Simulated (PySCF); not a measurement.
# C2H6Cl2Ge: electronic structure in real space, part 3 of 3

For C2H6Cl2Ge, the scripts below analyse its density (charges, bond critical points, surface potential), see where an electron leaves and enters and measure its response to a uniform field.

PySCF 2.14.0; Gaussian basis, gas phase. The steps go on from the part before.

## 6. Response to an electric field (wB97X/def2-tzvp)

File input.py:

```python
import numpy as np
from pyscf import gto, scf, dft
from pyscf.scf import atom_ks, atom_hf
from scipy.linalg import block_diag

def solve(mol, dm0=None, hcore=None):
    mf = (dft.UKS if mol.spin else dft.RKS)(mol, xc='wb97x')
    mf.grids.level = 3
    mf = mf.density_fit(auxbasis='def2-universal-jkfit')
    mf.conv_tol, mf.max_cycle = 1e-8, 80
    if hcore is not None:
        mf.get_hcore = lambda *args: hcore
    mf.kernel(dm0)
    if not mf.converged:
        mf = mf.newton().run(mf.mo_coeff, mf.mo_occ, max_cycle=30)
    assert mf.converged, 'SCF not converged'
    return mf

mol = gto.M(atom='''
C      0.00028    -1.32084    -1.70386
Ge     0.00000    -0.27698    -0.00052
C      0.00244    -1.33549     1.69391
Cl    -1.70983     0.99677     0.00393
Cl     1.70834     0.99883     0.00267
H     -0.84974    -1.99499    -1.72966
H     -0.06516    -0.64203    -2.54934
H      0.91531    -1.89811    -1.78809
H     -0.00041    -0.66336     2.54719
H      0.88887    -1.95959     1.74244
H     -0.87970    -1.96569     1.74171
''', basis='def2-tzvp', charge=0, spin=0, verbose=4)
field = np.array([0.004, 0.0, 0.0])  # atomic units
mol.set_common_orig(mol.atom_charges() @ mol.atom_coords() / mol.atom_charges().sum())
mf = solve(mol)
out = dict(dm0=mf.make_rdm1(), d0=mf.dip_moment(unit='AU'), e0=mf.e_tot)
for name, sign in (('p', 1), ('m', -1)):
    h = mf.get_hcore() + sign * np.einsum('x,xij->ij', field, mol.intor('int1e_r'))
    mi = solve(mol, mf.make_rdm1(), h)
    out.update({'dm' + name: mi.make_rdm1(), 'd' + name: mi.dip_moment(unit='AU'), 'e' + name: mi.e_tot})
# spherically averaged free atoms, for the promolecule
atm = atom_ks.get_atm_nrks(mol, xc='wb97x')
pro = block_diag(*[(atm[a[0]][2] * atm[a[0]][3]) @ atm[a[0]][2].T for a in mol._atom])
np.savez('result.npz', pro=pro, **out)
```

Launch:

```console
OMP_NUM_THREADS=1 python input.py
```

Log:

```text
[ENV] PYSCF_TMPDIR <dir>
[ENV] PYSCF_MAX_MEMORY 2200
[INPUT] verbose = 4
[INPUT] num. atoms = 11
[INPUT] num. electrons = 84
[INPUT] charge = 0
[INPUT] spin (= nelec alpha-beta = 2S) = 0
[INPUT] symmetry False subgroup None
[INPUT] Mole.unit = angstrom
[INPUT] Symbol           X                Y                Z      unit          X                Y                Z       unit  Magmom
[INPUT]  1 C      0.000280000000  -1.320840000000  -1.703860000000 AA    0.000529123315  -2.496025854371  -3.219828754601 Bohr   0.0
[INPUT]  2 Ge     0.000000000000  -0.276980000000  -0.000520000000 AA    0.000000000000  -0.523416341982  -0.000982657585 Bohr   0.0
[INPUT]  3 C      0.002440000000  -1.335490000000   1.693910000000 AA    0.004610931744  -2.523710342095   3.201025979662 Bohr   0.0
[INPUT]  4 Cl    -1.709830000000   0.996770000000   0.003930000000 AA   -3.231110419565   1.883622309183   0.007426623670 Bohr   0.0
[INPUT]  5 Cl     1.708340000000   0.998830000000   0.002670000000 AA    3.228294727639   1.887515144999   0.005045568753 Bohr   0.0
[INPUT]  6 H     -0.849740000000  -1.994990000000  -1.729660000000 AA   -1.605775877088  -3.769984721246  -3.268583688615 Bohr   0.0
[INPUT]  7 H     -0.065160000000  -0.642030000000  -2.549340000000 AA   -0.123134554277  -1.213260863755  -4.817554398399 Bohr   0.0
[INPUT]  8 H      0.915310000000  -1.898110000000  -1.788090000000 AA    1.729685219076  -3.586908054298  -3.379000386074 Bohr   0.0
[INPUT]  9 H     -0.000410000000  -0.663360000000   2.547190000000 AA   -0.000774787711  -1.253568721991   4.813491487231 Bohr   0.0
[INPUT] 10 H      0.888870000000  -1.959590000000   1.742440000000 AA    1.679720860342  -3.703088416436   3.292734388487 Bohr   0.0
[INPUT] 11 H     -0.879700000000  -1.965690000000   1.741710000000 AA   -1.662392071780  -3.714615745796   3.291354888416 Bohr   0.0

nuclear repulsion = 580.304801812022
number of shells = 88
number of NR pGTOs = 366
number of NR cGTOs = 220
basis = def2-tzvp
ecp = {}

******** <class 'pyscf.df.df_jk.DFRKS'> ********
method = DFRKS
initial guess = minao
damping factor = 0
level_shift factor = 0
DIIS = <class 'pyscf.scf.diis.CDIIS'>
diis_start_cycle = 1
diis_space = 8
diis_damp = 0
SCF conv_tol = 1e-08
SCF conv_tol_grad = None
SCF max_cycles = 80
direct_scf = False
XC library pyscf.dft.libxc version 7.0.0
    S. Lehtola, C. Steigemann, M. J.T. Oliveira, and M. A.L. Marques.,  SoftwareX 7, 1–5 (2018)
XC functionals = wb97x
    J.-D. Chai and M. Head-Gordon.,  J. Chem. Phys. 128, 084106 (2008)
radial grids:
    Treutler-Ahlrichs [JCP 102, 346 (1995); DOI:10.1063/1.469408] (M4) radial grids

becke partition: Becke, JCP 88, 2547 (1988); DOI:10.1063/1.454033
pruning grids: <function nwchem_prune at 0xe4c9b189b100>
grids dens level: 3
symmetrized grids: False
atomic radii adjust function: <function treutler_atomic_radii_adjust at 0xe4c9b189b060>
small_rho_cutoff = 0
Set gradient conv threshold to 0.0001
Initial guess from minao.
tot grids = 145488
******** <class 'pyscf.df.df.DF'> ********
auxbasis = def2-universal-jkfit
******** <class 'pyscf.df.df.DF'> ********
auxbasis = auxmol.basis = def2-universal-jkfit
init E= -3077.01476159828
  HOMO = -0.322817658210695  LUMO = -0.00496404460293931  gap/eV = 8.64924
cycle= 1 E= -3077.33178624143  delta_E= -0.317  |g|= 0.784  |ddm|= 2.45
  HOMO = -0.389810921381542  LUMO = 0.041739843898366  gap/eV = 11.74309
cycle= 2 E= -3077.34750493552  delta_E= -0.0157  |g|= 0.851  |ddm|= 0.903
  HOMO = -0.391812969250643  LUMO = 0.076296153195873  gap/eV = 12.73790
cycle= 3 E= -3077.42124574469  delta_E= -0.0737  |g|= 0.0381  |ddm|= 0.415
  HOMO = -0.395634746815743  LUMO = 0.0780304425681635  gap/eV = 12.88909
cycle= 4 E= -3077.42166779969  delta_E= -0.000422  |g|= 0.0189  |ddm|= 0.0617
  HOMO = -0.394954932296129  LUMO = 0.0787375061982445  gap/eV = 12.88983
cycle= 5 E= -3077.42175722041  delta_E= -8.94e-05  |g|= 0.00362  |ddm|= 0.0198
  HOMO = -0.394724508605275  LUMO = 0.0793292823271585  gap/eV = 12.89966
cycle= 6 E= -3077.42176425566  delta_E= -7.04e-06  |g|= 0.000869  |ddm|= 0.00887
  HOMO = -0.394892147321189  LUMO = 0.079167874511537  gap/eV = 12.89983
cycle= 7 E= -3077.42176472492  delta_E= -4.69e-07  |g|= 0.000389  |ddm|= 0.00214
  HOMO = -0.394844425293384  LUMO = 0.0792331355955582  gap/eV = 12.90031
cycle= 8 E= -3077.42176479315  delta_E= -6.82e-08  |g|= 6.96e-05  |ddm|= 0.000733
  HOMO = -0.394848433676109  LUMO = 0.0792350628379133  gap/eV = 12.90047
cycle= 9 E= -3077.42176479791  delta_E= -4.77e-09  |g|= 2.43e-05  |ddm|= 0.000272
  HOMO = -0.394846948814052  LUMO = 0.0792341301965358  gap/eV = 12.90040
Extra cycle  E= -3077.42176479804  delta_E= -1.3e-10  |g|= 1.78e-05  |ddm|= 3.57e-05
converged SCF energy = -3077.42176479804
Dipole moment(X, Y, Z, A.U.):  0.00026, -1.13080, -0.00291

******** <class 'pyscf.df.df_jk.DFRKS'> ********
method = DFRKS
initial guess = minao
damping factor = 0
level_shift factor = 0
DIIS = <class 'pyscf.scf.diis.CDIIS'>
diis_start_cycle = 1
diis_space = 8
diis_damp = 0
SCF conv_tol = 1e-08
SCF conv_tol_grad = None
SCF max_cycles = 80
direct_scf = False
XC library pyscf.dft.libxc version 7.0.0
    S. Lehtola, C. Steigemann, M. J.T. Oliveira, and M. A.L. Marques.,  SoftwareX 7, 1–5 (2018)
XC functionals = wb97x
    J.-D. Chai and M. Head-Gordon.,  J. Chem. Phys. 128, 084106 (2008)
radial grids:
    Treutler-Ahlrichs [JCP 102, 346 (1995); DOI:10.1063/1.469408] (M4) radial grids

becke partition: Becke, JCP 88, 2547 (1988); DOI:10.1063/1.454033
pruning grids: <function nwchem_prune at 0xe4c9b189b100>
grids dens level: 3
symmetrized grids: False
atomic radii adjust function: <function treutler_atomic_radii_adjust at 0xe4c9b189b060>
small_rho_cutoff = 0
Overwritten attributes  get_hcore  of <class 'pyscf.df.df_jk.DFRKS'>
Set gradient conv threshold to 0.0001
tot grids = 145488
******** <class 'pyscf.df.df.DF'> ********
auxbasis = def2-universal-jkfit
******** <class 'pyscf.df.df.DF'> ********
auxbasis = auxmol.basis = def2-universal-jkfit
init E= -3077.42176583983
  HOMO = -0.392868410007263  LUMO = 0.0784612709352466  gap/eV = 12.82553
cycle= 1 E= -3077.42231282959  delta_E= -0.000547  |g|= 0.016  |ddm|= 0.0999
  HOMO = -0.394497407572272  LUMO = 0.078944819782464  gap/eV = 12.88302
cycle= 2 E= -3077.4223706376  delta_E= -5.78e-05  |g|= 0.00937  |ddm|= 0.0284
  HOMO = -0.394170475954453  LUMO = 0.0788260348658412  gap/eV = 12.87089
cycle= 3 E= -3077.42238905587  delta_E= -1.84e-05  |g|= 0.00131  |ddm|= 0.00952
  HOMO = -0.394212516540317  LUMO = 0.0788429228344043  gap/eV = 12.87249
cycle= 4 E= -3077.42238968934  delta_E= -6.33e-07  |g|= 0.000432  |ddm|= 0.00371
  HOMO = -0.394226080866887  LUMO = 0.0788335256398653  gap/eV = 12.87261
cycle= 5 E= -3077.42238978801  delta_E= -9.87e-08  |g|= 0.000114  |ddm|= 0.00205
  HOMO = -0.394224595313117  LUMO = 0.0788391899319905  gap/eV = 12.87272
cycle= 6 E= -3077.42238979034  delta_E= -2.33e-09  |g|= 4.62e-05  |ddm|= 0.000177
  HOMO = -0.394226200668177  LUMO = 0.0788364033887525  gap/eV = 12.87269
Extra cycle  E= -3077.42238979065  delta_E= -3.13e-10  |g|= 4.56e-05  |ddm|= 8.53e-05
converged SCF energy = -3077.42238979065
Dipole moment(X, Y, Z, A.U.):  0.31224, -1.13025, -0.00293

******** <class 'pyscf.df.df_jk.DFRKS'> ********
method = DFRKS
initial guess = minao
damping factor = 0
level_shift factor = 0
DIIS = <class 'pyscf.scf.diis.CDIIS'>
diis_start_cycle = 1
diis_space = 8
diis_damp = 0
SCF conv_tol = 1e-08
SCF conv_tol_grad = None
SCF max_cycles = 80
direct_scf = False
...
cycle= 6 E= -3077.42238777176  delta_E= -2.33e-09  |g|= 4.62e-05  |ddm|= 0.000177
  HOMO = -0.394254836823953  LUMO = 0.078877125733765  gap/eV = 12.87458
Extra cycle  E= -3077.42238777207  delta_E= -3.12e-10  |g|= 4.56e-05  |ddm|= 8.55e-05
converged SCF energy = -3077.42238777207
Dipole moment(X, Y, Z, A.U.): -0.31176, -1.13024, -0.00290
Spherically averaged atomic KS for {'C', 'Ge', 'Cl', 'H'}

******** <class 'pyscf.scf.atom_ks.AtomSphAverageRKS'> ********
method = AtomSphAverageRKS
initial guess = vsap
damping factor = 0
level_shift factor = 0
diis_start_cycle = 1
diis_space = 12
SCF conv_tol = 1e-09
SCF conv_tol_grad = None
SCF max_cycles = 50
direct_scf = True
direct_scf_tol = 1e-13
XC library pyscf.dft.libxc version 7.0.0
    S. Lehtola, C. Steigemann, M. J.T. Oliveira, and M. A.L. Marques.,  SoftwareX 7, 1–5 (2018)
XC functionals = wb97x
    J.-D. Chai and M. Head-Gordon.,  J. Chem. Phys. 128, 084106 (2008)
radial grids:
    Treutler-Ahlrichs [JCP 102, 346 (1995); DOI:10.1063/1.469408] (M4) radial grids

becke partition: Becke, JCP 88, 2547 (1988); DOI:10.1063/1.454033
pruning grids: <function nwchem_prune at 0xe4c9b189b100>
grids dens level: 3
symmetrized grids: False
atomic radii adjust function: <function treutler_atomic_radii_adjust at 0xe4c9b189b060>
User specified grid scheme (100, 434)
small_rho_cutoff = 0
Set gradient conv threshold to 3.16228e-05
tot grids = 24752
init E= 542.743013965464
cycle= 1 E= 542.712891376952  delta_E= -0.0301  |g|=    0  |ddm|= 0.45
cycle= 2 E= 542.707237677549  delta_E= -0.00565  |g|=    0  |ddm|= 0.19
cycle= 3 E= 542.706012049721  delta_E= -0.00123  |g|=    0  |ddm|= 0.0821
cycle= 4 E= 542.705742993024  delta_E= -0.000269  |g|=    0  |ddm|= 0.0393
cycle= 5 E= 542.705683795543  delta_E= -5.92e-05  |g|=    0  |ddm|= 0.0182
cycle= 6 E= 542.705670752227  delta_E= -1.3e-05  |g|=    0  |ddm|= 0.00858
cycle= 7 E= 542.705667878139  delta_E= -2.87e-06  |g|=    0  |ddm|= 0.00402
cycle= 8 E= 542.705667244723  delta_E= -6.33e-07  |g|=    0  |ddm|= 0.00189
cycle= 9 E= 542.705667105129  delta_E= -1.4e-07  |g|=    0  |ddm|= 0.000886
cycle= 10 E= 542.705667074364  delta_E= -3.08e-08  |g|=    0  |ddm|= 0.000416
cycle= 11 E= 542.705667067584  delta_E= -6.78e-09  |g|=    0  |ddm|= 0.000195
cycle= 12 E= 542.70566706609  delta_E= -1.49e-09  |g|=    0  |ddm|= 9.17e-05
cycle= 13 E= 542.705667065679  delta_E= -4.11e-10  |g|=    0  |ddm|= 2.44e-05
Extra cycle  E= 542.70566706567  delta_E= -8.98e-12  |g|=    0  |ddm|= 7.13e-06
Atomic HF for atom  C  converged. SCF energy = 542.70566706567

******** <class 'pyscf.scf.atom_ks.AtomSphAverageRKS'> ********
method = AtomSphAverageRKS
initial guess = vsap
damping factor = 0
level_shift factor = 0
diis_start_cycle = 1
diis_space = 12
SCF conv_tol = 1e-09
SCF conv_tol_grad = None
SCF max_cycles = 50
direct_scf = True
direct_scf_tol = 1e-13
XC library pyscf.dft.libxc version 7.0.0
    S. Lehtola, C. Steigemann, M. J.T. Oliveira, and M. A.L. Marques.,  SoftwareX 7, 1–5 (2018)
XC functionals = wb97x
    J.-D. Chai and M. Head-Gordon.,  J. Chem. Phys. 128, 084106 (2008)
radial grids:
    Treutler-Ahlrichs [JCP 102, 346 (1995); DOI:10.1063/1.469408] (M4) radial grids

becke partition: Becke, JCP 88, 2547 (1988); DOI:10.1063/1.454033
pruning grids: <function nwchem_prune at 0xe4c9b189b100>
grids dens level: 3
symmetrized grids: False
atomic radii adjust function: <function treutler_atomic_radii_adjust at 0xe4c9b189b060>
User specified grid scheme (100, 434)
small_rho_cutoff = 0
Set gradient conv threshold to 3.16228e-05
tot grids = 22928
init E= -1496.44941836607
cycle= 1 E= -1496.45506432167  delta_E= -0.00565  |g|=    0  |ddm|= 0.388
cycle= 2 E= -1496.45273383631  delta_E= 0.00233  |g|=    0  |ddm|= 0.429
cycle= 3 E= -1496.47997723597  delta_E= -0.0272  |g|=    0  |ddm|= 0.212
cycle= 4 E= -1496.47997850237  delta_E= -1.27e-06  |g|=    0  |ddm|= 0.00659
cycle= 5 E= -1496.47998454148  delta_E= -6.04e-06  |g|=    0  |ddm|= 0.00366
cycle= 6 E= -1496.47998454499  delta_E= -3.51e-09  |g|=    0  |ddm|= 0.000836
cycle= 7 E= -1496.47998463105  delta_E= -8.61e-08  |g|=    0  |ddm|= 0.000406
cycle= 8 E= -1496.4799846311  delta_E= -5.28e-11  |g|=    0  |ddm|= 3.21e-05
Extra cycle  E= -1496.4799846311  delta_E= -9.09e-13  |g|=    0  |ddm|= 4.16e-06
Atomic HF for atom  Ge  converged. SCF energy = -1496.4799846311

******** <class 'pyscf.scf.atom_ks.AtomSphAverageRKS'> ********
method = AtomSphAverageRKS
initial guess = vsap
damping factor = 0
level_shift factor = 0
diis_start_cycle = 1
diis_space = 12
SCF conv_tol = 1e-09
SCF conv_tol_grad = None
SCF max_cycles = 50
direct_scf = True
direct_scf_tol = 1e-13
XC library pyscf.dft.libxc version 7.0.0
    S. Lehtola, C. Steigemann, M. J.T. Oliveira, and M. A.L. Marques.,  SoftwareX 7, 1–5 (2018)
XC functionals = wb97x
    J.-D. Chai and M. Head-Gordon.,  J. Chem. Phys. 128, 084106 (2008)
radial grids:
    Treutler-Ahlrichs [JCP 102, 346 (1995); DOI:10.1063/1.469408] (M4) radial grids

becke partition: Becke, JCP 88, 2547 (1988); DOI:10.1063/1.454033
pruning grids: <function nwchem_prune at 0xe4c9b189b100>
grids dens level: 3
symmetrized grids: False
atomic radii adjust function: <function treutler_atomic_radii_adjust at 0xe4c9b189b060>
User specified grid scheme (100, 434)
small_rho_cutoff = 0
Set gradient conv threshold to 3.16228e-05
tot grids = 23744
init E= 120.296007005582
cycle= 1 E= 120.292732982061  delta_E= -0.00327  |g|=    0  |ddm|= 0.0856
cycle= 2 E= 120.292583682447  delta_E= -0.000149  |g|=    0  |ddm|= 0.0334
cycle= 3 E= 120.292558113648  delta_E= -2.56e-05  |g|=    0  |ddm|= 0.0135
cycle= 4 E= 120.292552790121  delta_E= -5.32e-06  |g|=    0  |ddm|= 0.00727
cycle= 5 E= 120.292551641908  delta_E= -1.15e-06  |g|=    0  |ddm|= 0.00327
cycle= 6 E= 120.292551392749  delta_E= -2.49e-07  |g|=    0  |ddm|= 0.00157
cycle= 7 E= 120.292551338625  delta_E= -5.41e-08  |g|=    0  |ddm|= 0.000728
cycle= 8 E= 120.292551326864  delta_E= -1.18e-08  |g|=    0  |ddm|= 0.000341
cycle= 9 E= 120.292551324309  delta_E= -2.56e-09  |g|=    0  |ddm|= 0.000159
cycle= 10 E= 120.29255132362  delta_E= -6.89e-10  |g|=    0  |ddm|= 4.2e-05
Extra cycle  E= 120.292551323603  delta_E= -1.65e-11  |g|=    0  |ddm|= 1.26e-05
Atomic HF for atom  Cl  converged. SCF energy = 120.292551323603

******** <class 'pyscf.scf.atom_ks.AtomSphAverageRKS'> ********
method = AtomSphAverageRKS
initial guess = vsap
damping factor = 0
level_shift factor = 0
diis_start_cycle = 1
diis_space = 12
SCF conv_tol = 1e-09
SCF conv_tol_grad = None
SCF max_cycles = 50
direct_scf = True
direct_scf_tol = 1e-13
XC library pyscf.dft.libxc version 7.0.0
    S. Lehtola, C. Steigemann, M. J.T. Oliveira, and M. A.L. Marques.,  SoftwareX 7, 1–5 (2018)
XC functionals = wb97x
    J.-D. Chai and M. Head-Gordon.,  J. Chem. Phys. 128, 084106 (2008)
radial grids:
    Treutler-Ahlrichs [JCP 102, 346 (1995); DOI:10.1063/1.469408] (M4) radial grids

becke partition: Becke, JCP 88, 2547 (1988); DOI:10.1063/1.454033
pruning grids: <function nwchem_prune at 0xe4c9b189b100>
grids dens level: 3
symmetrized grids: False
atomic radii adjust function: <function treutler_atomic_radii_adjust at 0xe4c9b189b060>
User specified grid scheme (100, 434)
small_rho_cutoff = 0
Set gradient conv threshold to 3.16228e-05
tot grids = 26240
init E= 579.920934488375
cycle= 1 E= 579.912968680712  delta_E= -0.00797  |g|=    0  |ddm|= 0.202
cycle= 2 E= 579.912928827816  delta_E= -3.99e-05  |g|=    0  |ddm|= 0.0169
cycle= 3 E= 579.912927858069  delta_E= -9.7e-07  |g|=    0  |ddm|= 0.0026
cycle= 4 E= 579.912927833706  delta_E= -2.44e-08  |g|=    0  |ddm|= 0.000412
cycle= 5 E= 579.912927833091  delta_E= -6.15e-10  |g|=    0  |ddm|= 6.54e-05
Extra cycle  E= 579.912927833076  delta_E= -1.56e-11  |g|=    0  |ddm|= 1.04e-05
Atomic HF for atom  H  converged. SCF energy = 579.912927833076
```

Wall time 2 min (1 thread of Arm Neoverse V2, shared host); peak memory 1.4 GiB.

## 7. Analysis of result.npz

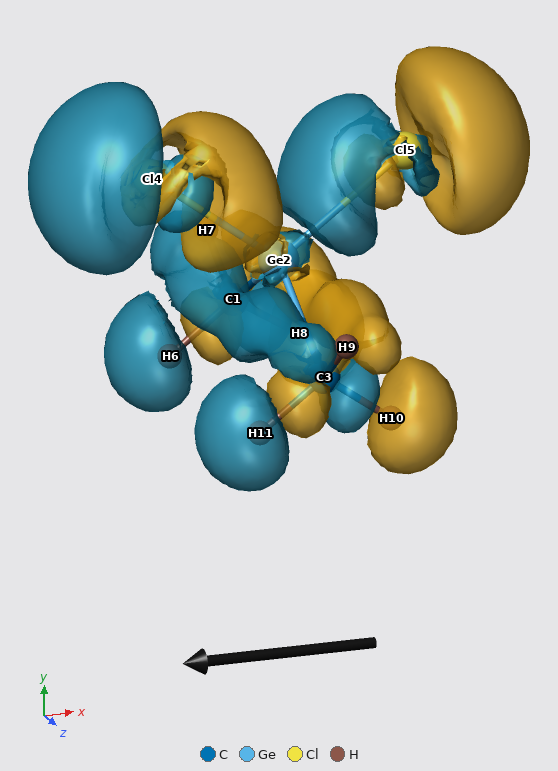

Change of the electron density in a uniform field of 0.21 V/Å along −x (arrow), surfaces at ±0.0015 e/Å³ (yellow: gain, teal: loss).

**What dipole is induced, and what polarisability does it imply?**

The induced dipole is 0.79 D (along the field); α along this axis, from the fields in both directions, is 78 bohr³ (11.6 Å³).

## 8. Results

What follows sums up all 3 parts.

| quantity | value |
| --- | --- |
| dipole moment (wB97X/def2-tzvp) | 2.87 D |
| HOMO, LUMO (wB97X/def2-tzvp) | -10.74, 2.16 eV |
| vertical ionisation energy (wB97X/def2-tzvp) | 10.65 eV |
| polarisability along the field (wB97X/def2-tzvp) | 78.0 bohr³ |

At wB97X/def2-tzvp: The highest Hirshfeld charge is on Ge2 (+0.45 e), the lowest on C1 and C3 (−0.21 e). The ionisation energy from two SCF runs, 10.65 eV, lies 0.1 eV below −ε(HOMO) = 10.74 eV of the same level, wB97X/def2-tzvp. All values hold at the given geometry, in the gas phase.
